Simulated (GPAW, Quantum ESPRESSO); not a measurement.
# Sn K-edge XANES of SnP (Fm-3m)

Do two independent programs agree on the Sn K edge of SnP (Fm-3m)? The same cell and functional are run with XSpectra and with GPAW.

Method: core-hole supercells, plane-wave PAW LDA (first program; GPAW 26.7.0 follows as the second), in Quantum ESPRESSO 7.5.

**1. The structure**

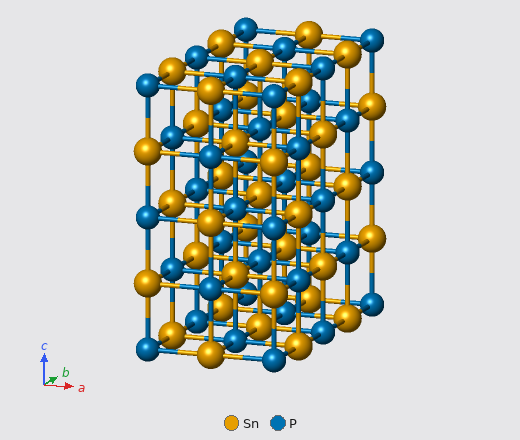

Start, viewed slightly off an axis; tin orange, phosphorus blue. 1×2×2 cells are drawn. This picture shows the conventional cell, with its axes. Some periodic images of atoms are drawn too.

**2. Ground state of the crystal (Quantum ESPRESSO)**

The ground state comes first: it tells whether the system has a gap, which decides how the excited electron is treated.

The PAW data sets are made with ld1.x, with reconstruction data.

File scf.in:

```
&control
   calculation='scf', prefix='x', pseudo_dir='../pp', outdir='tmp', tprnfor=.true.
/
&system
   ibrav=0, nat=2, ntyp=2, nbnd=14
   ecutwfc=47, ecutrho=280
   occupations='smearing', smearing='mv', degauss=0.015
/
&electrons
   conv_thr=2.0e-08, electron_maxstep=120
   mixing_beta=0.5
/
ATOMIC_SPECIES
Sn3 1.0 Sn.lda-dn-kjpaw.UPF
P 1.0 P.lda-nl-kjpaw.UPF
CELL_PARAMETERS angstrom
  0.00000000 2.77933635 2.77933635
  2.77933635 0.00000000 2.77933635
  2.77933635 2.77933635 0.00000000
ATOMIC_POSITIONS crystal
Sn3  0.50000000 0.50000000 0.50000000
P    0.00000000 0.00000000 0.00000000
K_POINTS automatic
8 8 8 0 0 0
```

Launch:

```bash
> OMP_NUM_THREADS=1 mpirun --oversubscribe --bind-to none -np 4 pw.x -nk 4 -in scf.in > scf.out
```

The log of the run:

```text
     [... banner and references ...]
using ibrav=0 with symmetry is DISCOURAGED, use correct ibrav instead

     G-vector sticks info
     --------------------

     Using Slab Decomposition

     bravais-lattice index     =            0
     lattice parameter (alat)  =       7.4277  a.u.
     unit-cell volume          =     289.7677 (a.u.)^3
     number of atoms/cell      =            2
     number of atomic types    =            2
     number of electrons       =        19.00
     number of Kohn-Sham states=           14
     kinetic-energy cutoff     =      47.0000  Ry
     charge density cutoff     =     280.0000  Ry
     scf convergence threshold =      2.0E-08
     mixing beta               =       0.5000
     number of iterations used =            8  plain     mixing
     Exchange-correlation= SLA  PZ   NOGX NOGC
                           (   1   1   0   0   0   0   0)

     celldm(1)=   7.427711  celldm(2)=   0.000000  celldm(3)=   0.000000
     celldm(4)=   0.000000  celldm(5)=   0.000000  celldm(6)=   0.000000

     crystal axes: (cart. coord. in units of alat)
               a(1) = (   0.000000   0.707107   0.707107 )
               a(2) = (   0.707107   0.000000   0.707107 )
               a(3) = (   0.707107   0.707107   0.000000 )

     reciprocal axes: (cart. coord. in units 2 pi/alat)
               b(1) = ( -0.707107  0.707107  0.707107 )
               b(2) = (  0.707107 -0.707107  0.707107 )
               b(3) = (  0.707107  0.707107 -0.707107 )

     PseudoPot. #1 for Sn:     Pseudo is Projector augmented-wave + core cor, Zval = 14.0

     ../pp/P.lda-nl-kjpaw.UPF
     Pseudo is Projector augmented-wave + core cor, Zval =  5.0
     Shape of augmentation charge: PSQ
     Using radial grid of 1147 points,  4 beta functions with:
                l(1) =   0
                l(2) =   0
                l(3) =   1
                l(4) =   1
     Q(r) pseudized with 0 coefficients

     atomic species   valence    mass     pseudopotential
     Sn3              14.00     1.00000     Sn( 1.00)
     P                 5.00     1.00000     P ( 1.00)

     48 Sym. Ops., with inversion, found

   Cartesian axes

     site n.     atom                  positions (alat units)
         1        Sn3    tau(   1) = (   0.7071068   0.7071068   0.7071068  )
         2        P      tau(   2) = (   0.0000000   0.0000000   0.0000000  )

     number of k points=    29  Marzari-Vanderbilt smearing, width (Ry)=  0.0150
                       cart. coord. in units 2pi/alat
        k(    1) = (   0.0000000   0.0000000   0.0000000), wk =   0.0039062
        k(    2) = (   0.0883883   0.0883883  -0.0883883), wk =   0.0312500
        k(    3) = (   0.1767767   0.1767767  -0.1767767), wk =   0.0312500
        k(    4) = (   0.2651650   0.2651650  -0.2651650), wk =   0.0312500
        k(    5) = (  -0.3535534  -0.3535534   0.3535534), wk =   0.0156250
[...]
k(   27) = (   0.0000000  -0.3535534   0.5303301), wk =   0.0937500
        k(   28) = (  -0.7071068   0.1767767  -0.0000000), wk =   0.0468750
        k(   29) = (  -0.7071068   0.3535534   0.0000000), wk =   0.0234375

     Dense  grid:    22995 G-vectors     FFT dimensions: (  40,  40,  40)

     Smooth grid:    12627 G-vectors     FFT dimensions: (  36,  36,  36)

     Initial potential from superposition of free atoms

     starting charge      18.9988, renormalised to      19.0000
     Starting wfcs are   13 randomized atomic wfcs +    1 random wfcs
     Checking if some PAW data can be deallocated...

     per-process dynamical memory:    27.0 Mb

     Self-consistent Calculation

     iteration #  1     ecut=    47.00 Ry     beta= 0.50
     Davidson diagonalization with overlap
     ethr =  1.00E-02,  avg # of iterations =  4.1

     Threshold (ethr) on eigenvalues was too large:
     Diagonalizing with lowered threshold

     Davidson diagonalization with overlap
[...]
ethr =  2.08E-09,  avg # of iterations =  3.2

     total energy              =    -484.61400864 Ry
     estimated scf accuracy    <       0.00000003 Ry

     iteration #  7     ecut=    47.00 Ry     beta= 0.50
     Davidson diagonalization with overlap
     ethr =  1.33E-10,  avg # of iterations =  2.3

     End of self-consistent calculation

          k = 0.0000 0.0000 0.0000 (  1591 PWs)   bands (ev):

   -11.4014 -11.4014 -11.3930 -11.3930 -11.3930  -3.1204   8.1168   8.7893
     8.7893   8.7893  15.8419  15.9280  15.9280  15.9280

          k = 0.0884 0.0884-0.0884 (  1555 PWs)   bands (ev):

   -11.4033 -11.4033 -11.3923 -11.3889 -11.3889  -2.9153   6.4121   8.8080
     8.8080  10.0971  14.6272  14.6272  14.6394  16.3341

          k = 0.1768 0.1768-0.1768 (  1573 PWs)   bands (ev):

   -11.4095 -11.4095 -11.3906 -11.3771 -11.3771  -2.3113   4.3270   8.8993
     8.8993  10.9354  13.0394  13.0394  13.5791  16.8421

          k = 0.2652 0.2652-0.2652 (  1585 PWs)   bands (ev):

   -11.4161 -11.4161 -11.3892 -11.3649 -11.3649  -1.3754   2.4165   9.0938
     9.0938  11.1004  11.8469  11.8469  12.9244  18.3574

          k =-0.3536-0.3536 0.3536 (  1568 PWs)   bands (ev):

   -11.4188 -11.4188 -11.3887 -11.3598 -11.3598  -0.6332   1.3360   9.2353
     9.2353  11.0888  11.3596  11.3596  12.7006  19.9037

          k = 0.1768 0.0000 0.0000 (  1555 PWs)   bands (ev):

[...]
k = 0.2652 0.0884-0.0884 (  1565 PWs)   bands (ev):

[...]
k = 0.3536 0.1768-0.1768 (  1575 PWs)   bands (ev):

[...]
k =-0.2652-0.4419 0.4419 (  1567 PWs)   bands (ev):

[...]
k =-0.1768-0.3536 0.3536 (  1574 PWs)   bands (ev):

[...]
k =-0.0884-0.2652 0.2652 (  1573 PWs)   bands (ev):

[...]
k = 0.0000-0.1768 0.1768 (  1564 PWs)   bands (ev):

[...]
k = 0.3536 0.0000 0.0000 (  1587 PWs)   bands (ev):

[...]
k = 0.4419 0.0884-0.0884 (  1576 PWs)   bands (ev):

[...]
k =-0.1768-0.5303 0.5303 (  1586 PWs)   bands (ev):

[...]
k = 0.0000-0.3536 0.3536 (  1564 PWs)   bands (ev):

[...]
k = 0.5303-0.0000 0.0000 (  1588 PWs)   bands (ev):

[...]
k = 0.0000-0.5303 0.5303 (  1580 PWs)   bands (ev):

[...]
k =-0.7071 0.0000 0.0000 (  1588 PWs)   bands (ev):

[...]
k = 0.3536 0.1768 0.0000 (  1576 PWs)   bands (ev):

[...]
k =-0.1768-0.3536 0.5303 (  1570 PWs)   bands (ev):

[...]
k =-0.1768-0.5303 0.7071 (  1577 PWs)   bands (ev):

[...]
k =-0.0884-0.4419 0.6187 (  1581 PWs)   bands (ev):

[...]
k = 0.0000-0.3536 0.5303 (  1576 PWs)   bands (ev):

   -11.4346 -11.4022 -11.3794 -11.3755 -11.3544  -0.1111   2.4726   5.2512
     6.5878  10.5914  12.1904  15.6229  15.7833  18.3079

          k =-0.7071 0.1768-0.0000 (  1588 PWs)   bands (ev):

   -11.4526 -11.4026 -11.3882 -11.3567 -11.3469   0.1309   3.5526   4.2224
     6.0016   8.4099  13.5870  15.2352  17.8645  18.0725

          k =-0.7071 0.3536 0.0000 (  1604 PWs)   bands (ev):

   -11.4415 -11.3973 -11.3800 -11.3800 -11.3469   0.3056   2.8504   4.9848
     4.9848  10.8357  12.4108  15.7454  15.7454  19.1560

     the Fermi energy is     9.9870 ev

!    total energy              =    -484.61400865 Ry
     total all-electron energy =    -13026.070048 Ry
     estimated scf accuracy    <          2.4E-09 Ry
     smearing contrib. (-TS)   =      -0.00003689 Ry
     internal energy E=F+TS    =    -484.61397176 Ry

     The total energy is F=E-TS. E is the sum of the following terms:
     one-electron contribution =     -50.90068174 Ry
     hartree contribution      =      39.76365479 Ry
     xc contribution           =     -51.74540045 Ry
     ewald contribution        =    -110.98402199 Ry
     one-center paw contrib.   =    -310.74752238 Ry

     convergence has been achieved in   7 iterations

     Forces acting on atoms (cartesian axes, Ry/au):

     atom    1 type  1   force =    -0.00000000    0.00000000    0.00000000
     atom    2 type  2   force =     0.00000000    0.00000000   -0.00000000

     Total force =     0.000000     Total SCF correction =     0.000000

     XML data file, charge density, pseudopotentials, collected wavefunctions

=------------------------------------------------------------------------------=
   JOB DONE.
=------------------------------------------------------------------------------=
```

Run time: 3.8 s. Hardware: 4 MPI ranks of Arm Neoverse V2, shared host; peak memory 0.07 GiB.

Absorbing atoms carry a label of their own (element plus a letter or digit), as the spectrum program needs them as separate species.

The mesh shows no gap, so the system is treated as a metal and the core electron is put at the Fermi level (neutral cell).

**3. Spectrum without a core hole, Sn atom 1 (Quantum ESPRESSO)**

This cheap baseline ignores the attraction of the hole: it shows the absorber's empty states as they are in the ground state.

The absorber has 6 P at 2.78 Å (octahedral, site symmetry m-3m).

File xspectra.in:

```
&input_xspectra
   calculation='xanes_dipole', edge='K'
   prefix='x', outdir='tmp', xiabs=1, xe0=9.987
   xonly_plot=.false., x_save_file='xanes.sav'
   xniter=3000, xcheck_conv=20, xerror=0.005
   xcoordcrys=.false., xepsilon(1)=1, xepsilon(2)=0, xepsilon(3)=0
/
&plot
   xnepoint=501, xemin=-10, xemax=70, terminator=.true., cut_occ_states=.true.
   xgamma=0.4
/
&pseudos
   filecore='../Sn.wfc'
/
&cut_occ
   cut_desmooth=0.1, cut_stepl=0.05, cut_stepu=0.05, cut_ierror=1e-5
/
7 7 7 0 0 0
```

Launch:

```bash
> OMP_NUM_THREADS=1 mpirun --oversubscribe --bind-to none -np 4 xspectra.x -nk 4 -in xspectra.in > xspectra.out
```

The log of the run:

```text
     [... banner and references ...]
Reading input_file

     calculation: xanes_dipole

     xepsilon  [cartesian coordinates]:   1.000000   0.000000   0.000000

     xonly_plot: FALSE
        => complete calculation: Lanczos + spectrum plot

     filecore (core-wavefunction file): ../Sn.wfc

     main plot parameters:
        cut_occ_states: TRUE
        gamma_mode:  constant
        -> using xgamma [eV]:  0.40
        xemin [eV]: -10.00
        xemax [eV]:  70.00
        xnepoint:  501
        xe0 [eV]:   9.987000 (energy zero read in input file)

[...]
x_save_file name:
     ->  xanes.sav
     x_save_file version:  2

     ... End STEP 1 ...

     ... Begin STEP 2 ...

     The spectrum is calculated using the following parameters:
        xe0 [eV]:    9.9870
        the occupied states are elimintate from the spectrum
        xemin [eV]: -10.00
        xemax [eV]:  70.00
        xnepoint:  501
        constant broadening parameter [eV]:    0.400
        Core level energy [eV]: -0.2920E+05
         (from electron binding energy of neutral atoms in X-ray data booklet)

     Cross-section successfully written in xanes.dat

     ... End STEP 2 ...

                                END JOB XSpectra
```

Wall time 27 s (4 MPI ranks); peak memory 0.07 GiB.

The core hole lives too briefly for so narrow a line (tabulated full width 8.5 eV). The run keeps xgamma small, and the tables are broadened afterwards: Lorentzian half width 4.25 eV (not a setting of the program: the run's 0.4 eV curve was folded afterwards with a further Lorentzian).

The Sn K spectrum, Sn atom 1, no core hole (energy from the energy zero of the input (xe0, at the border of filled and empty states); intensity scaled to a mean of 1 over the first 20 eV; folded afterwards to Lorentzian half width 4.25 eV; the points at xe0, where the cut of filled states can leave a spike, are interpolated):

```csv
E (eV),intensity
-2.0,0.43
-0.5,0.57
1.0,0.73
2.5,0.89
4.0,1.00
5.5,1.07
7.0,1.10
8.5,1.09
10.0,1.06
11.5,1.03
13.0,1.02
14.5,1.01
16.0,1.02
17.5,1.03
19.0,1.02
20.5,0.99
22.0,0.96
23.5,0.94
25.0,0.95
26.5,0.99
28.0,1.02
29.5,1.04
31.0,1.05
```

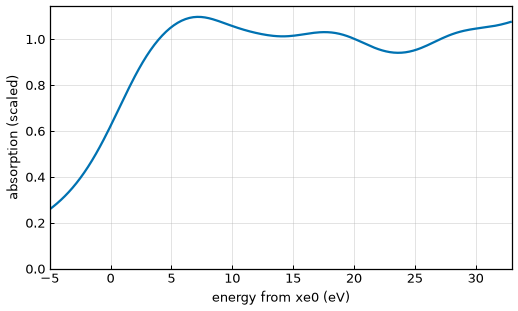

The Sn K edge, Sn atom 1, no core hole: main maxima at 7.3 and 17.5 eV.

Main maxima below 30 eV (height): 7.3 eV (1.10) and 17.5 eV (1.03). A K edge sees empty p states on the absorber.

**4. Reference energy of the supercell (Quantum ESPRESSO)**

The photon energy needs a difference of total energies, so the cell and mesh of the coming hole run are first run without a hole.

File scf.in:

```
&control
   calculation='scf', prefix='x', pseudo_dir='../pp', outdir='tmp', tprnfor=.true.
/
&system
   ibrav=0, nat=8, ntyp=2, nbnd=47
   ecutwfc=47, ecutrho=280
   occupations='smearing', smearing='mv', degauss=0.015
/
&electrons
   conv_thr=8.0e-08, electron_maxstep=120
   mixing_beta=0.5
/
ATOMIC_SPECIES
Sn 1.0 Sn.lda-dn-kjpaw.UPF
P 1.0 P.lda-nl-kjpaw.UPF
CELL_PARAMETERS angstrom
  0.00000000 0.00000000 5.55867269
  5.55867269 0.00000000 0.00000000
  0.00000000 5.55867269 0.00000000
ATOMIC_POSITIONS crystal
Sn   0.50000000 0.50000000 0.50000000
Sn   0.50000000 0.00000000 0.00000000
Sn   0.00000000 0.00000000 0.50000000
Sn   0.00000000 0.50000000 0.00000000
P    0.00000000 0.00000000 0.00000000
P    0.00000000 0.50000000 0.50000000
P    0.50000000 0.50000000 0.00000000
P    0.50000000 0.00000000 0.50000000
K_POINTS automatic
5 5 5 0 0 0
```

Launch:

```bash
> OMP_NUM_THREADS=1 mpirun --oversubscribe --bind-to none -np 4 pw.x -nk 4 -in scf.in > scf.out
```

The log of the run:

```text
     [... banner and references ...]
[banner, memory and clock lines left out]
Found identity + (  0.0000  0.5000  0.5000) symmetry
     This is a supercell, fractional translations are disabled
     using ibrav=0 with symmetry is DISCOURAGED, use correct ibrav instead

     G-vector sticks info

     bravais-lattice index     =            0
     lattice parameter (alat)  =      10.5044  a.u.
     unit-cell volume          =    1159.0706 (a.u.)^3
[...]
atom    1 type  1   force =     0.00000000    0.00000000    0.00000000
     atom    2 type  1   force =     0.00000000    0.00000000    0.00000000
     atom    3 type  1   force =     0.00000000    0.00000000    0.00000000
[...]
atom    7 type  2   force =     0.00000000    0.00000000    0.00000000
     atom    8 type  2   force =     0.00000000    0.00000000    0.00000000

     Total force =     0.000000     Total SCF correction =     0.000000

     XML data file, charge density, pseudopotentials, collected wavefunctions
[key lines of the parts left out:]
!    total energy              =   -1938.45668004 Ry
the Fermi energy is    10.0571 ev
convergence has been achieved in   9 iterations
```

Wall time 18 s (4 MPI ranks); peak memory 0.2 GiB.

Reference energy: -708914.855 eV with the cores included.

**5. The atom with a core hole (Quantum ESPRESSO)**

The frozen core must hold the hole, so the absorber gets a data set of its own.

File Sn.lda-dn-kjpaw-1sch.ld1.in:

```
&input
   title='Sn', zed=50., rel=1, iswitch=3, dft='PZ',
   config='1s1 2s2 2p6 3s2 3p6 3d10 4s2 4p6 5s2 5p3 4d10'
/
&inputp
   file_pseudopw='Sn.lda-dn-kjpaw-1sch.UPF', author='',
   lpaw=.true.,
   pseudotype=3,
   lloc=-1,
   rcloc=1.9,
   which_augfun='PSQ',
   rmatch_augfun_nc=.true.,
   nlcc=.true.,
   new_core_ps=.true.,
   rcore=1.2,
   tm=.true.,
   zval=15,
   lgipaw_reconstruction=.true., use_paw_as_gipaw=.true.
/
6
5S  1  0  2.00  0.00  1.80  2.00  0.0
5S  1  0  0.00  3.00  1.80  2.00  0.0
5P  2  1  3.00  0.00  2.00  2.30  0.0
5P  2  1  0.00  6.00  2.00  2.30  0.0
4D  3  2  10.00  0.00  1.30  1.60  0.0
4D  3  2  0.00  4.50  1.30  1.60  0.0
```

Launch:

```bash
> ld1.x < Sn.lda-dn-kjpaw-1sch.ld1.in > Sn.lda-dn-kjpaw-1sch.ld1.out
```

The log of the run:

```text
     [... banner and references ...]
PAW data will be used for GIPAW calculation
     --------------------------- All-electron run ----------------------------

     Sn
     scalar relativistic calculation

     atomic number is 50.00
     dft =PZ   lsd =0 sic =0 latt =0  beta=0.20 tr2=1.0E-14
     Exchange-correlation= PZ
                           (   1   1   0   0   0   0   0)
     mesh =1243 r(mesh) = 100.78374 a.u. xmin = -7.00 dx = 0.01250
     1 Ry =  13.60569312 eV, c = 137.03599908

     n l     nl                  e(Ry)          e(Ha)          e(eV)
     1 0     1S 1( 1.00)     -2178.3538     -1089.1769    -29638.0132
     2 0     2S 1( 2.00)      -334.3177      -167.1588     -4548.6235
     2 1     2P 1( 6.00)      -303.5703      -151.7852     -4130.2848
[...]
3 2     3D 1(10.00)       -38.0308       -19.0154      -517.4355
[...]
4 2     4D 1(10.00)        -2.4850        -1.2425       -33.8096

     final scf error:  5.0E-15 reached in  44 iterations

     Etot =  -10190.892875 Ry,   -5095.446438 Ha, -138654.161107 eV

     Ekin =   10562.472968 Ry,    5281.236484 Ha,  143709.765818 eV
     Encl =  -25145.689150 Ry,  -12572.844575 Ha, -342124.529940 eV
     Eh   =    4680.620857 Ry,    2340.310429 Ha,   63683.091009 eV
     Exc  =    -288.297550 Ry,    -144.148775 Ha,   -3922.487994 eV

     normalization and overlap integrals

     s(1S/1S) =  1.000000  <r> =   0.0289  <r2> =    0.0011  r(max) =   0.0188
     s(1S/2S) = -0.013463
     s(1S/3S) = -0.005650
     s(1S/4S) = -0.002550
[...]
s(2S/2S) =  1.000000  <r> =   0.1238  <r2> =    0.0181  r(max) =   0.1054
[...]
s(2P/2P) =  1.000000  <r> =   0.1074  <r2> =    0.0141  r(max) =   0.0832
[...]
Encl =  -25145.689150 Ry,  -12572.844575 Ha, -342124.529940 eV
     Eh   =    4680.620857 Ry,    2340.310429 Ha,   63683.091009 eV
     Exc  =    -288.297550 Ry,    -144.148775 Ha,   -3922.487994 eV

     normalization and overlap integrals

[...]
s(3S/5S) = -0.000336
[...]
s(3P/5P) = -0.000227
     s(3D/3D) =  1.000000  <r> =   0.3054  <r2> =    0.1106  r(max) =   0.2436
     s(3D/4D) = -0.000575
     s(4S/4S) =  1.000000  <r> =   0.7959  <r2> =    0.7170  r(max) =   0.7229
     s(4S/5S) = -0.000211
     s(4P/4P) =  1.000000  <r> =   0.8533  <r2> =    0.8320  r(max) =   0.7599
     s(4P/5P) = -0.000141
     s(5S/5S) =  1.000000  <r> =   2.2326  <r2> =    5.6810  r(max) =   1.8926
     s(5P/5P) =  1.000000  <r> =   2.9023  <r2> =    9.8115  r(max) =   2.3408
     s(4D/4D) =  1.000000  <r> =   1.0300  <r2> =    1.2551  r(max) =   0.8504

     ------------------------ End of All-electron run ------------------------

     ---------------------- Testing the pseudopotential ----------------------

     Sn
     scalar relativistic calculation

     atomic number is 50.00   valence charge is 15.00
     dft = SLA  PZ   NOGX NOGC   lsd =0 sic =0 latt =0  beta=0.20 tr2=1.0E-14
     mesh =1243 r(mesh) = 100.78374 xmin = -7.00 dx = 0.01250

     n l     nl             e AE (Ry)        e PS (Ry)    De AE-PS (Ry)
     1 0     5S   1( 2.00)       -0.94713       -0.94713        0.00000
     2 1     5P   1( 3.00)       -0.36885       -0.36886        0.00000
     3 2     4D   1(10.00)       -2.48496       -2.48496        0.00000

     eps = 5.3E-15  iter =  3

     Etot =  -10190.892875 Ry,   -5095.446438 Ha, -138654.161107 eV
     Etotps =  -423.811402 Ry,    -211.905701 Ha,   -5766.247881 eV

     Ekin =     296.539723 Ry,     148.269862 Ha,    4034.628475 eV
     Encl =    -572.611841 Ry,    -286.305921 Ha,   -7790.780992 eV
     Ehrt =     140.558260 Ry,      70.279130 Ha,    1912.392556 eV
     Ecxc =    -288.297545 Ry,    -144.148772 Ha,   -3922.487920 eV
     (Ecc =     -23.285519 Ry,     -11.642759 Ha,    -316.815620 eV)

     ---------------------- End of pseudopotential test ----------------------
```

Wall time 0.85 s (1 MPI rank); peak memory 0.13 GiB.

Removing the core electron and adding it to the valence shell costs the free atom 29290.9 eV.

[end of part 1 of 4]

[Banner, clock and machine lines of the logs are left out without a mark of their own.]

[Logs are printed without paths, hosts, clocks, repeated set-up lines and the standing remarks that a program may print on its own settings, such as how far it seeks lower states.]

[Hosts, paths, dates, database ids (printed as entryN), source tags and the programs' standing remarks are cut or masked in the printed files.]

[Lists of maxima count a maximum above −3 eV only where it reaches 4 % of the highest in the window and stands out from its surroundings by 2 % of it (1.5 % where it reaches 55 %); shoulders and weaker maxima are passed over, and of the rest the first, up to two pre-edge ones and the few strongest are named.]
